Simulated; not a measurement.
## SrZrO3: spectral function in the small cell's zone

How much of the parent's band structure survives the superstructure in SrZrO3?

Main program and level: unnamed code; DFT, LDA, plane-wave PAW, default files, scalar-relativistic.

### 1. Set-up

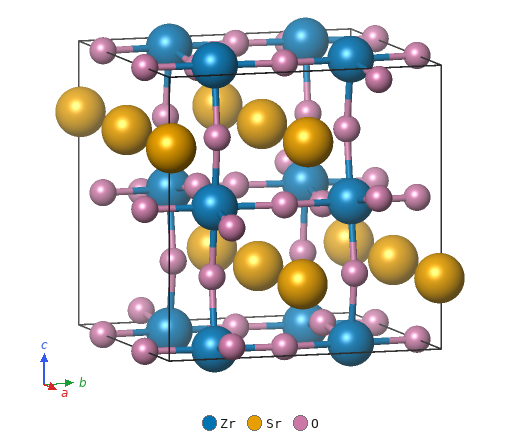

The starting structure, seen slightly off an axis (zirconium blue, strontium orange, oxygen pink). This picture shows the conventional cell, with its axes. Some periodic images of atoms are drawn too.

### 2. Effective bands

The supercell folds the bands of 2 small cells together. Projecting each state on the small cell's wave vectors undoes that and gives the initial-state part of what angle-resolved photoemission maps, without matrix elements.

input.yaml

```yaml
crystal:
  lattice:
    - [4.135, -4.1366, 0.0]
    - [4.135, 4.1366, 0.0]
    - [0.0, 0.0, 8.2586]
  atoms:
    - { symbol: Zr, position: [0.5, 0.0, 0.5] }
    - { symbol: Zr, position: [0.5, 0.0, 0.0] }
    - { symbol: Zr, position: [0.0, 0.5, 0.5] }
    - { symbol: Zr, position: [0.0, 0.5, 0.0] }
    - { symbol: Sr, position: [0.4897, 0.5103, 0.75] }
    - { symbol: Sr, position: [0.5103, 0.4897, 0.25] }
    - { symbol: Sr, position: [0.9929, 0.0071, 0.75] }
    - { symbol: Sr, position: [0.0071, 0.9929, 0.25] }
    - { symbol: O, position: [0.77, 0.23, 0.4595] }
    - { symbol: O, position: [0.23, 0.77, 0.9595] }
    - { symbol: O, position: [0.23, 0.77, 0.5405] }
    - { symbol: O, position: [0.77, 0.23, 0.0405] }
    - { symbol: O, position: [0.2694, 0.2694, 0.5] }
    - { symbol: O, position: [0.7306, 0.7306, 0.0] }
    - { symbol: O, position: [0.7306, 0.7306, 0.5] }
    - { symbol: O, position: [0.2694, 0.2694, 0.0] }
    - { symbol: O, position: [0.4618, 0.9666, 0.25] }
    - { symbol: O, position: [0.5382, 0.0334, 0.75] }
    - { symbol: O, position: [0.9666, 0.4618, 0.75] }
    - { symbol: O, position: [0.0334, 0.5382, 0.25] }
kpoints:
  mp_grid: { grid: [4, 4, 4] }
  band_path:
    path:
      - [[0.0, 0.0, 0.0], [-0.5, 0.5, 0.0], [-0.499807, 0.500193, 0.0]]
      - [[0.499807, 0.499807, 0.0], [0.0, 0.0, 0.0], [0.0, 0.0, 0.5], [0.499807, 0.499807, 0.5]]
      - [[-0.499807, 0.500193, 0.5], [-0.5, 0.5, 0.5], [-0.5, 0.5, 0.0]]
      - [[0.0, 0.0, 0.0], [0.0, 0.5, 0.0], [0.0, 0.5, 0.5]]
    npoints: 5
scf:
  occupations: { method: fermi_dirac, width: 0.02 }
  n_extra_bands: 16
hamiltonian:
  xc: lda
  pseudopotentials: { kind: paw }
output:
  forces: true
  stress: true
  dos:
    projected:
      site_lists:
        Zr1: [0, 1, 2, 3]
        Sr5: [4, 5]
        Sr7: [6, 7]
        O9: [8, 9, 10, 11]
        O13: [12, 13, 14, 15]
        O17: [16, 17, 18, 19]
    de: 0.05
    e_range: [-30, 12]
    nscf_kmesh: { grid: [6, 6, 6] }
  fatbands: true
  eigenstates:
    kpoints:
      - [0.0, 0.0, 0.0]
      - [2.875e-05, 2.875e-05, -0.08327583]
      - [5.75e-05, 5.75e-05, -0.16655167]
      - [8.625e-05, 8.625e-05, -0.2498275]
      - [0.000115, 0.000115, -0.33310333]
      - [0.00014375, 0.00014375, -0.41637917]
      # [... 44 more points ...]
      - [-0.4059185, -0.4059185, -0.187644]
      - [-0.374558, -0.374558, -0.250192]
    e_range: [-9.0, 7.0]
    unfold: { supercell_matrix: [[0, -1, 0], [1, 0, 0], [1, 1, 2]] }
```

Launch:

```console
$ dft run input.yaml --threads 4 --pin off --max-ram 10240MiB --backend cpu --events-out ev --progress --plain --runs-dir out
```

Numbers of over 12 decimals in the logs are rounded to 6 here.

What it wrote:

```text
scf.n_extra_bands = 16 over 80 filled bands (N_el = 160.0): the run solves 96 bands
Engine: dft, x86_64-unknown-linux-gnu
Pseudopotentials: kind: paw
Pseudopotential: Zr, paw, valence charge 12, recommended cutoff 420 eV (normal), Zr.paw
Pseudopotential: Sr, paw, valence charge 10, recommended cutoff 420 eV (normal), Sr.paw
Pseudopotential: O, paw, valence charge 6, recommended cutoff 420 eV (normal), O.paw
Functional definition: SPW92
  exchange = slater_x
  correlation = pw_c
Crystal: 20 atoms, lattice volume = 282.524 Å³
Basis set: ecut = 420 eV, 5511 PW (Γ)
Bands: 96, of which v1, the nominal top of the filled ones, is band 80 counted from 1 (79 counted from 0)
Symmetry: 8 space group operations
Space group: Cmcm (ITA 63), of the structure as read, at distance tolerance 6.6e-5 Å
k-points: 21 of 64
Non-local potential: Zr, projectors of the file, l = 0: 3, l = 1: 2, l = 2: 2, l = 3: 2
Non-local potential: Sr, projectors of the file, l = 0: 3, l = 1: 2, l = 2: 2
Non-local potential: O, projectors of the file, l = 0: 2, l = 1: 2, l = 2: 1
PAW form: soft (Blöchl's): semilocal exchange-correlation on the pseudo side does not see the compensation charge
PAW frozen core: Zr, regenerated for the run's functional, and the local potential with it (the file was generated under x = pbe(κ = 0.804, μ = 0.219515), c = pbe(β = 0.066725))
PAW frozen core: Sr, regenerated for the run's functional, and the local potential with it (the file was generated under x = pbe(κ = 0.804, μ = 0.219515), c = pbe(β = 0.066725))
PAW frozen core: O, regenerated for the run's functional, and the local potential with it (the file was generated under x = pbe(κ = 0.804, μ = 0.219515), c = pbe(β = 0.066725))
PAW one-centre angular grid: Zr, 590 points (default); XC on 64 Gauss nodes
PAW one-centre angular grid: Sr, 110 points (default); XC on 64 Gauss nodes
PAW one-centre angular grid: O, 110 points (default); XC on 64 Gauss nodes
Initial density: superposition of atomic densities (neutral atoms: chi_scale 0, normalization atom), corrected by the library's trained network
Initial wavefunctions: pseudopotential atomic-orbital guess
Functional: x = slater, c = lda
SCF iter   1: F=—  HF=-36787.952826 eV  |F-HF|=—  |Δ(HF+E_count)|=         —  Δρ=1.72e-2  dr2=7.85e-1  ethr=1.77e-3  ⟨swp⟩=9.5  Hψ=10334  notcnv=0  defer=33
preconditioner: auto → Resta (q_TF=auto, 2.482 Å⁻¹)  ε∞=3.9  [insulator: Δε(μ)=3.180 eV  Ē_g=15.616 eV  σ=0.020 eV  W_gap=1.00  n_scr=66 (ndim 8)  ℏωp=26.5 eV  f_vac=0.001  D(μ)=0.00/eV (n_scr^D=0)  ε∞_Penn≈3.9]
SCF iter   2: F=—  HF=-36787.783045 eV  |F-HF|=—  |Δ(HF+E_count)|=   1.70e-1  Δρ=6.47e-3  dr2=5.76e-2  ethr=4.91e-4  ⟨swp⟩=2.7  Hψ=3535  notcnv=0  defer=209
SCF iter   3: F=—  HF=-36787.768116 eV  |F-HF|=—  |Δ(HF+E_count)|=   1.49e-2  Δρ=2.21e-3  dr2=7.59e-3  ethr=3.60e-5  ⟨swp⟩=2.5  Hψ=3210  notcnv=0  defer=209
SCF iter   4: F=—  HF=-36787.765921 eV  |F-HF|=—  |Δ(HF+E_count)|=   2.20e-3  Δρ=2.60e-4  dr2=1.14e-4  ethr=4.74e-6  ⟨swp⟩=2.0  Hψ=2420  notcnv=0  defer=209
SCF iter   5: F=—  HF=-36787.765910 eV  |F-HF|=—  |Δ(HF+E_count)|=   1.09e-5  Δρ=5.92e-5  dr2=8.39e-6  ethr=7.15e-8  ⟨swp⟩=2.0  Hψ=3475  notcnv=0  defer=209
SCF iter   6: F=—  HF=-36787.765570 eV  |F-HF|=—  |Δ(HF+E_count)|=   3.40e-4  Δρ=6.25e-5  dr2=8.98e-6  ethr=5.24e-9  ⟨swp⟩=2.0  Hψ=3115  notcnv=0  defer=209
SCF iter   7: F=-36787.765568 eV  HF=-36787.765568 eV  |F-HF|=6.97e-9  |Δ(HF+E_count)|=   1.93e-6  Δρ=4.63e-6  dr2=5.93e-8  ethr=6.25e-11  ⟨swp⟩=12.9  Hψ=13059  notcnv=0
SCF 1 converged in 7 iterations: F = -36787.765568 eV  dr2 = 5.93e-8
  greatest PAW one-centre occupation: 0.997 electrons in one spin orbital (limit 2), on the Zr atom at site 3 (counted from 0), in its partial waves of l = 0
NSCF: frozen V_eff on 49 k-points
NSCF: frozen V_eff on 52 k-points
[...]
SCF converged after 7 iterations
Free energy (F): -36787.765568 eV
Harris-Foulkes:  -36787.765568 eV  (|F-HF|=6.97e-9)
Internal energy: -36787.765568 eV  (E = F + TS)
E sigma→0 (E₀):  -36787.765568 eV
Fermi energy:    10.303346 eV
--- Per-component energies (eV) ---
  E_band       = -718.560889
  E_kinetic    = 4416.641115
  E_local      = -9055.356313  (includes V_loc(G=0)·N_el)
  E_nonlocal   = 1738.656712
  E_hartree    = 2832.492730
  E_xc         = -2209.651445
  E_vxc        = -2543.249057  (∫ρ·V_xc dr)
  E_paw        = -23543.775704  (= ΣΔE_a)
  E_vpaw       = -940.277389  (= ΣTr[D̂ρ^β])
  E_aug_tail   = 0.030367  (compensation charges beyond the density's cutoff)
  E_ewald      = -10970.624232
  E_core_change = 3.821203  (= ΣΔE_core)
  E_smearing   = -0.000000  (= −TS)
  E_closure    = 0.000000  (closes the sum)
  Σ components = -36787.765568   (vs F -36787.765568, Δ=0.00e0)
--- Forces (eV/Å), atoms counted from 1 ---
  atom   1  Zr    -0.00000000     0.00000000    -0.00000000
  atom   2  Zr    -0.00000000     0.00000000     0.00000000
  atom   3  Zr     0.00000000     0.00000000     0.00000000
  atom   4  Zr     0.00000000     0.00000000     0.00000000
  atom   5  Sr     0.00000000    -0.02023410     0.00000000
  atom   6  Sr     0.00000000     0.02023410     0.00000000
  atom   7  Sr     0.00000000    -0.05823011     0.00000000
  atom   8  Sr     0.00000000     0.05823011     0.00000000
  atom   9  O      0.00000000    -0.05025709    -0.09394858
  atom  10  O      0.00000000     0.05025709    -0.09394858
  atom  11  O     -0.00000000     0.05025709     0.09394858
  atom  12  O      0.00000000    -0.05025709     0.09394858
  atom  13  O      0.21136756     0.00000000     0.00000000
  atom  14  O     -0.21136756     0.00000000     0.00000000
  atom  15  O     -0.21136756     0.00000000    -0.00000000
  atom  16  O      0.21136756     0.00000000     0.00000000
  atom  17  O     -0.36616275     0.08902890     0.00000000
  atom  18  O      0.36616275    -0.08902890     0.00000000
  atom  19  O     -0.36616275    -0.08902890     0.00000000
  atom  20  O      0.36616275     0.08902890     0.00000000
  max |Σ_I F_I| component: 4.16e-17 eV/Å
--- Stress (GPa, compression-positive) ---
       -7.950138       0.000000       0.000000
        0.000000      -5.984722       0.000000
        0.000000       0.000000      -6.766350
  P = ⅓ Tr σ = -6.9004 GPa (-69.004 kbar)
--- Band table (eV; the first three rows and the last of 21) ---
  k-point 0: bands = [... 76 lower, 8.3563, 8.4699, 8.4754, 8.5668, 12.0141, 12.0435, 12.0732, 12.4006, ... 12 higher]
  k-point 1: bands = [... 76 lower, 8.3102, 8.4265, 8.4799, 8.4958, 12.0853, 12.2789, 12.3344, 12.4700, ... 12 higher]
  k-point 2: bands = [... 76 lower, 8.2515, 8.2515, 8.4972, 8.4972, 12.1932, 12.1932, 13.0888, 13.0888, ... 12 higher]
  k-point 20: bands = [... 76 lower, 8.1298, 8.1298, 8.1714, 8.1714, 13.3201, 13.3201, 13.4518, 13.4518, ... 12 higher]
```

Elapsed: 51 s, on 4 threads of Intel Xeon Platinum 8488C (Sapphire Rapids), shared host; peak memory 1.4 GiB; 3.3 min of CPU time.

Numbers from this step:

| Quantity | Value |
| --- | --- |
| free energy | -36787.7656 eV |
| Fermi energy | 10.30 eV |
| symmetry operations | 8 |
| pressure | -6.900 GPa |
| gap on the k-mesh | 3.438 eV |
| zero of energy | valence-band maximum |
| share of occupied states in no projected shell | 0.0095 of the occupied states in the window |
| gap on the path | 3.435 eV |
| least direct gap on the path | 3.447 eV |
| valence top on path | 0.0037 eV |

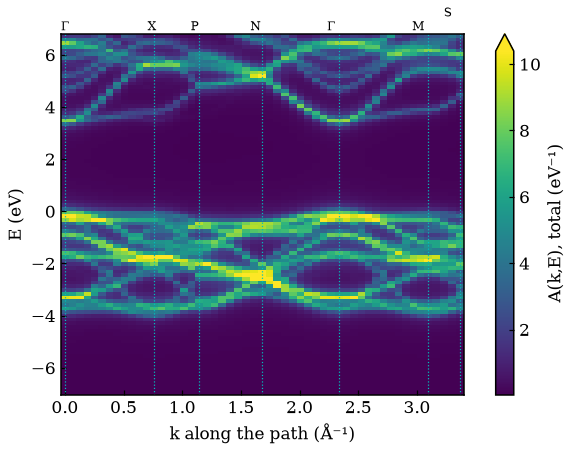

A(k,E), total over k along the path and E. Zero: valence-band maximum.

Electronic bands along the path, in eV, zero at the valence-band maximum; v1 is the highest filled band, c1 the lowest empty one:

| point | v4 | v3 | v2 | v1 | c1 | c2 | c3 | c4 |
| --- | --- | --- | --- | --- | --- | --- | --- | --- |
| Γ | -0.22 | -0.11 | -0.10 | -0.01 | 3.44 | 3.47 | 3.50 | 3.83 |
| Y | -0.33 | -0.33 | -0.11 | -0.02 | 3.75 | 3.89 | 5.33 | 5.45 |
| C0 | -0.33 | -0.33 | -0.11 | -0.02 | 3.75 | 3.89 | 5.33 | 5.45 |
| jump to Σ0 | -0.33 | -0.33 | -0.11 | -0.02 | 3.75 | 3.89 | 5.33 | 5.45 |
| Γ | -0.22 | -0.11 | -0.10 | -0.01 | 3.44 | 3.47 | 3.50 | 3.83 |
| Z | -0.32 | -0.32 | -0.08 | -0.08 | 3.62 | 3.62 | 4.51 | 4.51 |
| A0 | -0.45 | -0.45 | -0.40 | -0.40 | 4.74 | 4.74 | 4.88 | 4.88 |
| jump to E0 | -0.45 | -0.45 | -0.40 | -0.40 | 4.74 | 4.74 | 4.88 | 4.88 |
| T | -0.45 | -0.45 | -0.40 | -0.40 | 4.74 | 4.74 | 4.88 | 4.88 |
| Y | -0.33 | -0.33 | -0.11 | -0.02 | 3.75 | 3.89 | 5.33 | 5.45 |
| jump to Γ | -0.22 | -0.11 | -0.10 | -0.01 | 3.44 | 3.47 | 3.50 | 3.83 |
| S | -0.47 | -0.47 | -0.43 | -0.37 | 4.62 | 4.64 | 4.69 | 4.69 |
| R | -0.49 | -0.49 | -0.41 | -0.41 | 5.08 | 5.08 | 5.12 | 5.12 |

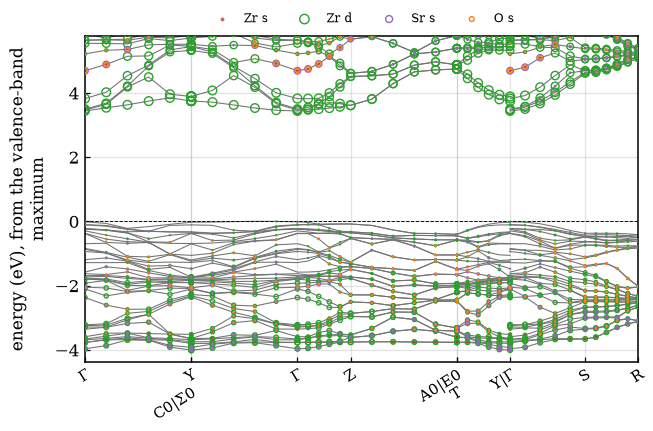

Electronic bands along the path; dots are coloured as in the legend, and their area grows with the weight.

Peaks of A(k,E) at the labelled points: for each region the eleven nearest the zero at most, each over 6 % of that point's highest, and the highest may be left out; weight and spread sum the levels within three half widths or 0.3 eV, so near peaks share levels. Peaks of the spectral function, the first 40 of 62 rows:

| point | weight on | E (eV) | A (1/eV) | weight near the peak | rms spread of levels (eV) |
| --- | --- | --- | --- | --- | --- |
| Γ | total | -3.69 | 5.844 | 2.151 | 0.076 |
| Γ | total | -3.27 | 10.23 | 3.784 | 0.052 |
| Γ | total | -1.65 | 7.883 | 3.073 | 0.066 |
| Γ | total | -0.87 | 8.121 | 2.668 | 0.04 |
| Γ | total | -0.23 | 13.22 | 5.96 | 0.102 |
| Γ | total | 3.47 | 8.591 | 2.813 | 0.024 |
| Γ | total | 4.69 | 3.296 | 0.96 | 0 |
| Γ | total | 5.23 | 3.207 | 0.913 | 0 |
| Γ | total | 5.91 | 3.82 | 1.097 | 0.062 |
| Γ | total | 6.45 | 8.858 | 3.725 | 0.075 |
| X | total | -3.93 | 4.239 | 2.905 | 0.114 |
| X | total | -3.69 | 7.18 | 3.849 | 0.134 |
| X | total | -2.35 | 4.295 | 1.895 | 0.135 |
| X | total | -2.05 | 8.428 | 5.428 | 0.13 |
| X | total | -1.77 | 12.65 | 5.873 | 0.127 |
| X | total | -1.25 | 5.803 | 1.836 | 0.046 |
| X | total | -0.69 | 4.408 | 1.332 | 0.089 |
| X | total | -0.37 | 6.804 | 2.995 | 0.123 |
| X | total | -0.11 | 4.444 | 3.04 | 0.126 |
| X | total | 3.51 | 0.847 | 0.187 | 0.021 |
| X | total | 3.83 | 2.826 | 0.854 | 0 |
| P | total | -3.65 | 6.812 | 3.89 | 0.132 |
| P | total | -3.41 | 6.832 | 3.89 | 0.132 |
| P | total | -2.89 | 1.399 | 0.151 | 0.017 |
| P | total | -2.49 | 6.991 | 2.084 | 0.043 |
| P | total | -1.97 | 9.827 | 3.822 | 0.076 |
| P | total | -1.47 | 5.939 | 4.118 | 0.171 |
| P | total | -1.21 | 7.423 | 3.258 | 0.124 |
| P | total | -0.51 | 9.53 | 3.973 | 0.071 |
| P | total | 4.83 | 5.974 | 1.93 | 0.056 |
| P | total | 5.53 | 4.379 | 1.967 | 0.084 |
| P | total | 5.69 | 4.87 | 2.98 | 0.161 |
| N | total | -3.09 | 7.078 | 2 | 0.009 |
| N | total | -2.43 | 16.24 | 8 | 0.106 |
| N | total | -2.03 | 7.847 | 2 | 0.01 |
| N | total | -0.77 | 7.87 | 5 | 0.126 |
| N | total | -0.55 | 9.893 | 6 | 0.144 |
| N | total | 5.17 | 10.64 | 6 | 0.117 |
| N | total | 6.55 | 4.456 | 2 | 0.071 |
| N | total | 6.63 | 4.45 | 2 | 0.071 |

Edge weights, by row:

| state (among the solved points) | E (eV) | k1 | k2 | k3 | weight |
| --- | --- | --- | --- | --- | --- |
| valence top | -0.009 | 0 | 0 | 0 | 0.955 |
| valence top | -0.009 | 0 | 0 | 0.5 | 0.045 |
| conduction bottom | 3.438 | 0 | 0 | 0 | 0.976 |
| conduction bottom | 3.438 | 0 | 0 | 0.5 | 0.024 |

The DOS has structure finer than the step of the table below, so its rows give means over 2.5 eV, whole bins alone (the curve runs from -26.7 to 6.11 eV). Peaks (eV: height): total -25.09: 77.2, -14.69: 49.2, -14.29: 39.9, -0.59: 29.9; O 2p -3.59: 16.3, -3.09: 14.4, -1.89: 19.6, -0.59: 28.1; Zr 4d -3.59: 6.12, -2.39: 3.78, 5.11: 8.18, 5.61: 9.18; Sr 4d* -0.79: 0.692; Zr 5s -16.19: 2.63, -3.49: 0.880.

* holds the states left over by the projection beside any projected weight of its own. Table of DOS by E, zero at the valence-band maximum; means over each step; 7 of 11 lines; values in states/eV/cell:

| E (eV) | total | O 2p | Zr 4d | Sr 4d* | Zr 5s | Sr 5s | Zr 5p |
| --- | --- | --- | --- | --- | --- | --- | --- |
| -25.0 | 9.60 | 0.248 | 0.0125 | 0 | 0.0102 | 0.0351 | 0 |
| -22.5 | 0 | 0 | 0 | 0 | 0 | 0 | 0 |
| -20.0 | 0 | 0 | 0 | 0 | 0 | 0 | 0 |
| -17.5 | 0.805 | 0.00232 | 0.0437 | 0 | 0.126 | 0.0221 | 0.00575 |
| -15.0 | 18.4 | 0.105 | 0.711 | 0 | 0.306 | 0.147 | 0.336 |
| -12.5 | 0 | 0 | 0 | 0 | 0 | 0 | 0 |
| -10.0 | 0 | 0 | 0 | 0 | 0 | 0 | 0 |
| -7.5 | 0 | 0 | 0 | 0 | 0 | 0 | 0 |
| -5.0 | 0.290 | 0.191 | 0.0793 | 0.00125 | 0.00637 | 0.0105 | 2.0e-4 |
| -2.5 | 18.3 | 14.2 | 2.82 | 0.317 | 0.301 | 0.252 | 0.158 |
| 0.0 | 10.2 | 9.61 | 0.189 | 0.226 | 0.0172 | 0.0403 | 0.0746 |
| 2.5 | 0.136 | 0.00491 | 0.123 | 0.00832 | 2.2e-5 | 1.1e-4 | 1.6e-6 |

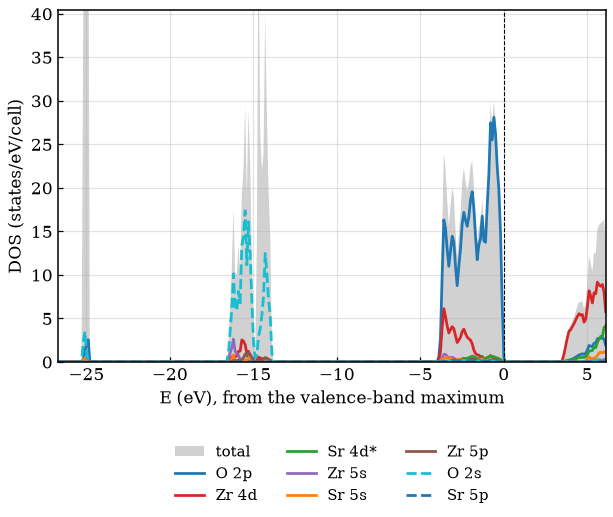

DOS against E. The peaks of deep states run off the scale.

Simulated valence spectra by photon energy, shown to 13 eV, since a deeper line would dwarf them at some energies; the 100 % can be that line's tail at the edge; this run's widths, added to any smearing of the DOS itself: Gaussian 0.3 eV, Lorentzian 0.1 eV plus 0.03 an eV of depth. Intensity against binding energy, zero at the valence-band maximum; values in % of the maximum within 13 eV:

| binding energy (eV) | 21.2 eV | 100 eV | 600 eV | 1486.7 eV | 8047.8 eV |
| --- | --- | --- | --- | --- | --- |
| -1 | 1.24 | 1.19 | 1.72 | 2.05 | 2.12 |
| 0 | 21.5 | 21.9 | 18.8 | 12.7 | 5.07 |
| 1 | 77.4 | 76.2 | 72.5 | 52.7 | 23.3 |
| 2 | 84.1 | 70.3 | 93.5 | 81.4 | 35.7 |
| 3 | 71.9 | 51.2 | 92.3 | 91.2 | 52.5 |
| 4 | 14.2 | 9.36 | 19.7 | 21.0 | 13.9 |
| 5 | 1.48 | 1.16 | 3.01 | 4.31 | 4.85 |
| 6 | 0.641 | 0.593 | 2.20 | 3.81 | 5.06 |
| 7 | 0.368 | 0.423 | 2.20 | 4.21 | 5.96 |
| 8 | 0.242 | 0.370 | 2.55 | 5.12 | 7.44 |
| 9 | 0.171 | 0.381 | 3.22 | 6.66 | 9.79 |
| 10 | 0.128 | 0.455 | 4.45 | 9.31 | 13.7 |
| 11 | 0.0998 | 0.633 | 6.83 | 14.4 | 21.3 |
| 12 | - | 1.08 | 12.4 | 26.4 | 39.0 |

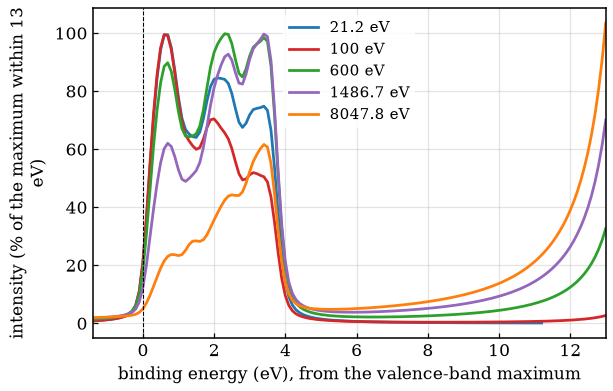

Intensity, plotted against binding energy.

Maxima picked by a test of local sharpness, so broad peaks and shoulders can be missing; peaks within 0.45 eV of a curve's cut are left out. Valence peaks, by row:

| photon energy (eV) | binding energy (eV) | height (% of the maximum within 13 eV) | main shell | its share (%) |
| --- | --- | --- | --- | --- |
| 21.2 | 3.418 | 74.86 | O 2p | 61.49 |
| 21.2 | 2.068 | 84.56 | O 2p | 76.08 |
| 21.2 | 0.6683 | 100 | O 2p | 93.64 |
| 100 | 25.02 | 14.23 | Zr 4p | 72.63 |
| 100 | 15.47 | 41.68 | O 2s | 90.26 |
| 100 | 14.37 | 31.24 | O 2s | 73.13 |
| 100 | 3.118 | 51.93 | O 2p | 96.77 |
| 100 | 1.968 | 70.62 | O 2p | 98.14 |
| 100 | 0.6183 | 100 | O 2p | 99.27 |
| 600 | 25.02 | 471.4 | Zr 4p | 96.93 |
| 600 | 15.37 | 367.4 | O 2s | 57.26 |
| 600 | 14.47 | 448.3 | Sr 4p | 70.38 |
| 600 | 3.418 | 98.66 | Zr 4d | 57.18 |
| 600 | 2.318 | 100 | O 2p | 47.51 |
| 600 | 0.6683 | 90 | O 2p | 82.24 |
| 1487 | 25.02 | 1250 | Zr 4p | 98.37 |
| 1487 | 14.52 | 1009 | Sr 4p | 81.55 |
| 1487 | 3.418 | 100 | Zr 4d | 67.46 |
| 1487 | 2.368 | 92.85 | Zr 4d | 58.03 |
| 1487 | 0.7183 | 62.09 | O 2p | 65.21 |
| 8048 | 25.02 | 2222 | Zr 4p | 98.97 |
| 8048 | 14.52 | 1528 | Sr 4p | 87.15 |
| 8048 | 3.418 | 61.8 | Zr 4d | 34.56 |
| 8048 | 0.8183 | 23.76 | O 2p | 28.99 |

[end of part 1 of 2]

[Logs are printed without paths, hosts, clocks, repeated set-up lines and the standing remarks that a program may print on its own settings, such as how far it seeks lower states.]

[Hosts, paths, dates, database ids (printed as entryN), source tags and the programs' standing remarks are cut or masked in the printed files.]

[Maps of the electrostatic potential energy from the program leave out the sawtooth potential of an applied field or a dipole correction, so their vacuum need not be flat; work functions include it.]
